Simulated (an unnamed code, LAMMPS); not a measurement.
# Settings and their price: aqueous Na+ and H2PO4-, 3.3 mol of salt per kg of water on Al(110) at 280 K (107 atoms)

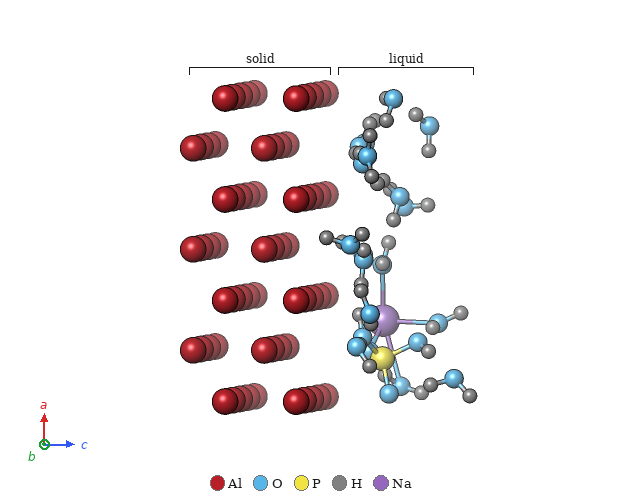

The cell (aluminium red, oxygen blue, phosphorus yellow, hydrogen grey, sodium purple). Some periodic images of atoms are drawn too.

The cell holds 107 atoms: 48 Al, 21 O, 1 P, 36 H and 1 Na. Its edges and angles: a = 12.150 Å, b = 11.455 Å, c = 19.619 Å, α = 90.0°, β = 90.0°, γ = 90.0°. It derives from Al (Al(110), 4 layers of 3 x 4 atoms, a = 4.05 A). 17 H2O, 1 Na+, 1 H2PO4- placed at random, at 1.26 g/cm³, on a fixed slab of Al(110), 4 layers of 3 x 4 atoms, a = 4.05 Å, under 10 Å of vacuum; overlaps pushed apart, then 10 ps at 420 K with 12-6 metals of Heinz, Vaia, Farmer and Naik (J. Phys. Chem. C 112, 17281 (2008)); Joung-Cheatham ions (J. Phys. Chem. B 112, 9020 (2008)); MMFF94 bonds, angles, torsions, charges and radii (Halgren, J. Comput. Chem. 17, 490 (1996)) in harmonic and 12-6 forms; SPC/E water (Berendsen, Grigera and Straatsma, J. Phys. Chem. 91, 6269 (1987)). Snapshot after 20 ps at 280 K and fixed volume. Regions: solid, 48 atoms (48 Al); liquid, 59 atoms (21 O, 1 P, 36 H and 1 Na). Vacuum lies along c.

Geometry: as built.

Reference run: Kohn-Sham DFT, PBE+D3(BJ), PAW (set soft_2), plane waves (unnamed code), cutoff 420 eV, Γ point, gaussian smearing of 0.05 eV.

* r.m.s. force component: 0.4753 eV/Å
* spacing of highest filled and lowest empty level: 0.0366 eV
* SCF cycles: 18
* time: 37 s on 4 threads of Arm Neoverse V2, shared host

**Question.** The same geometry is run again with each of these changes. How far do the results move, and how long does each run take?
- support functions low
- support functions medium, spacing 0.45 Å
- support functions medium, spacing 0.375 Å

Each row is set against the plane-wave reference (Kohn-Sham DFT, PBE+D3(BJ), PAW (set soft_2), plane waves; r.m.s. force component 0.475 eV/Å). Energies are set beside the reference only for runs with its functional, potentials and electron count. Times are for 4 threads of Arm Neoverse V2, shared host. The reference's time includes the DOS, ELF and grids, which some other runs skip.

```csv
run,"Δ force, r.m.s. (meV/Å)",share of r.m.s. force (%),Δ energy (meV/atom),cycles,time,host memory (GiB)
reference,-,-,-,18,37 s,2.6
support functions low,9.04,1.90,-3.48,16,2.4 min,4.9
"support functions medium, spacing 0.45 Å",1130,238,489,18,56 s,2.4
"support functions medium, spacing 0.375 Å",221,46.5,113,17,59 s,2.6
```

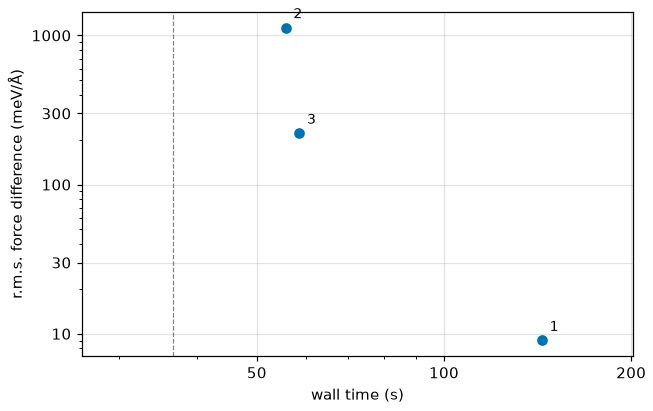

Force difference from the reference against wall time; the dashed line marks the reference's time. Points: 1 support functions low; 2 support functions medium, spacing 0.45 Å; 3 support functions medium, spacing 0.375 Å.

Among numerical settings the force difference runs from 9.0 meV/Å (support functions low) to 1130 meV/Å (support functions medium, spacing 0.45 Å). At 107 atoms the run with support functions low takes roughly 3.9 times the time of plane waves (whose run also made extra analyses, so the like-for-like ratio is larger), in 16 SCF cycles against 18. Differences between support functions and plane waves include what basis error the plane-wave run still has. 

[Logs are printed without paths, hosts, clocks, repeated set-up lines and the standing remarks that a program may print on its own settings, such as how far it seeks lower states.]

[Hosts, paths, dates, database ids (printed as entryN), source tags and the programs' standing remarks are cut or masked in the printed files.]

[The MMFF94 radii named for the starting cell were scaled by 0.96; in molecules described by MMFF94, hydrogen bound to N, O or S took a small fixed 12-6 site in their place.]
